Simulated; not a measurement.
# How the atoms of RaF₂ vibrate

RaF₂, cubic, space group Fm3̄m (No. 225), a = 6.368 Å. Drawn are two of the zone-centre modes. The arrows give direction and relative size of each atom's displacement. Modes computed with PBEsol by linear response.

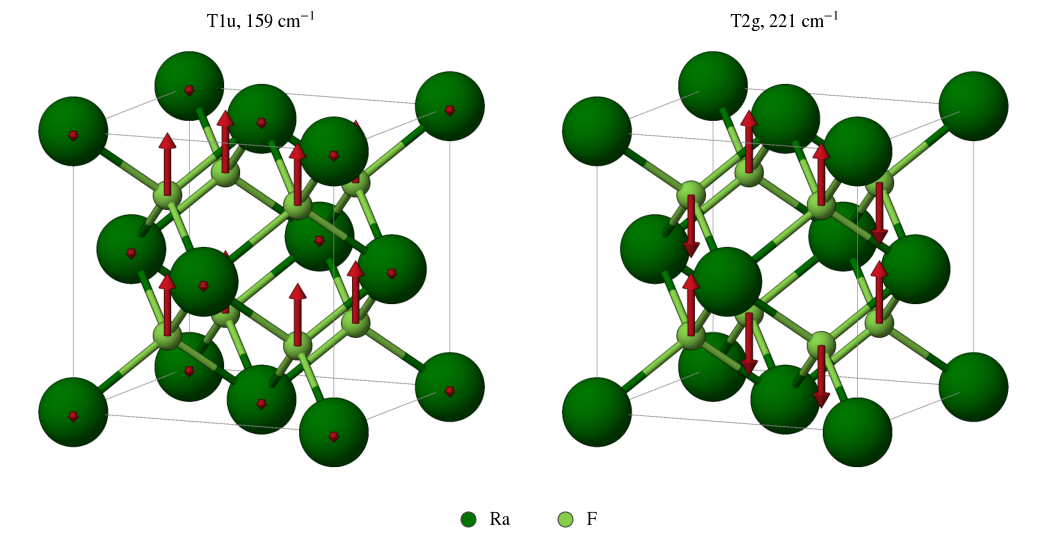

The T1u mode at 159 cm⁻¹ is threefold, so the motion can also point elsewhere; in it F has 86 % of the kinetic energy. It absorbs infrared light. The T2g mode at 221 cm⁻¹ is threefold, so the motion can also point elsewhere; in it only F atoms move. It absorbs no infrared light. The electric field that a polar vibration sets up near the zone centre splits off a longitudinal mode at a higher frequency, which isn't drawn here.

Run time: 8.4 s on 8 threads of Intel Xeon 6975P-C (Granite Rapids), shared host (DFPT phonons, PBEsol, RaF2, 3 atoms, k-mesh 8×8×8, cutoff 540 eV).
